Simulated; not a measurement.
# The band structure of MgSe

MgSe (space group Fm3̄m, No. 225), with a = 5.451 Å. The plot shows bands calculated with the PBEsol functional and spin–orbit coupling (a plane-wave cutoff of 420 eV and 10 × 10 × 10 k-points). Zero is the top of the valence band.

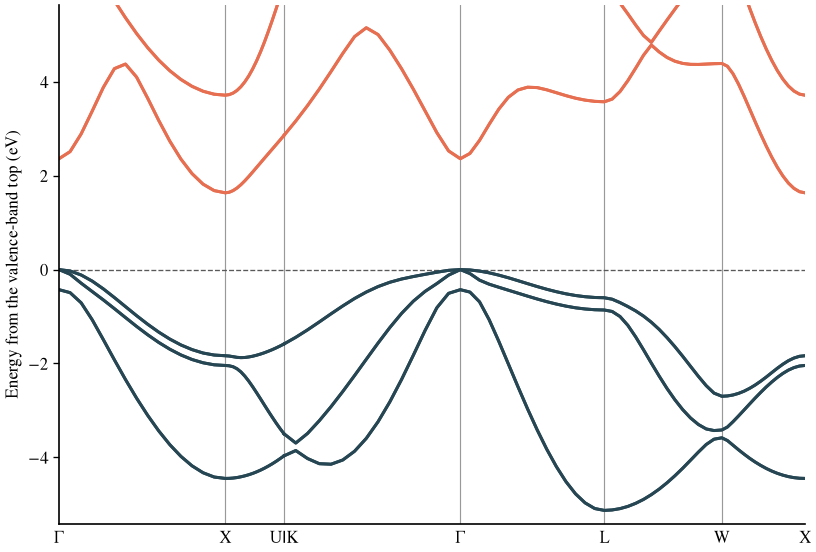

On the lines shown, the highest filled state is at Γ, the lowest empty one at X. The gap between them is 1.64 eV and indirect; the smallest vertical gap is 2.36 eV, at Γ. The uppermost set of filled bands, three in number, spans 5.1 eV on these lines. Gaps from PBEsol tend to fall short of measured ones, often by a third or more.

| point | highest filled (eV) | lowest empty (eV) | difference (eV) |
| --- | --- | --- | --- |
| Γ | 0.00 | 2.36 | 2.36 |
| X | −1.83 | 1.64 | 3.47 |
| U | −1.58 | 2.86 | 4.44 |
| K | −1.58 | 2.86 | 4.44 |
| L | −0.60 | 3.57 | 4.17 |
| W | −2.70 | 4.39 | 7.09 |

Measured cost: 50 s on 2 threads of Arm Neoverse V1, shared host (SCF, bands and DOS, PBEsol, spin-orbit, MgSe, 2 atoms, k-mesh 10×10×10, cutoff 420 eV, dense mesh 16×16×16).
